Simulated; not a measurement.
# LiF: Seebeck coefficient, conductivity and power factor with holes

LiF in the hexagonal space group P6₃mc, a = 3.029 Å and c = 4.649 Å, at 300 K. The bands were computed in Quantum ESPRESSO with LDA on 24 × 24 × 12 k-points. The Boltzmann equation is solved for rigid bands with a constant relaxation time τ. The cell was relaxed with the same functional.

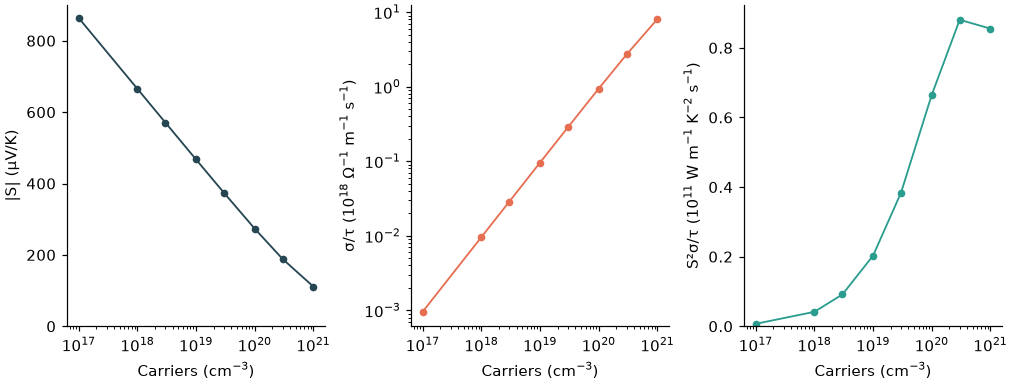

|S| falls with doping while the conductivity rises, so their combination S²σ has a best doping. Of the dopings shown, 3 × 10²⁰ cm⁻³ gives the largest S²σ/τ, 8.81 × 10¹⁰ W m⁻¹ K⁻² s⁻¹, with |S| = 188 µV/K. To turn this into a power factor one needs τ, which these bands don't give: with τ = 10 fs it would be 8.8 µW cm⁻¹ K⁻². A crystal with so wide a gap can hardly be doped like this; the curves show what its bands alone would give. This is not the usual form of LiF, which has the space group Fm3̄m.

Measured cost of this study's runs, whether or not they are used above (Quantum ESPRESSO's pw.x, LDA, LiF, 4 atoms, cutoff 96 Ry), all on 4 MPI ranks of Arm Neoverse V1, shared host:

| run | k-mesh | dense mesh | runs | wall time |
| --- | --- | --- | --- | --- |
| SCF | 6×6×4 | – | 1 | 5.3 s |
| cell relaxation | 9×9×4 | – | 1 | 83 s |
| SCF | 9×9×4 | – | 1 | 7.2 s |
| states at fixed density | 24×24×12 | 24×24×12 | 1 | 50 s |
| bands at fixed density | – | – | 2 | 9.8 to 15 s each |

Each time is that of one step. Some steps read the files of earlier runs, which need not all be listed here.

[This study's Quantum ESPRESSO runs used version 7.5.]
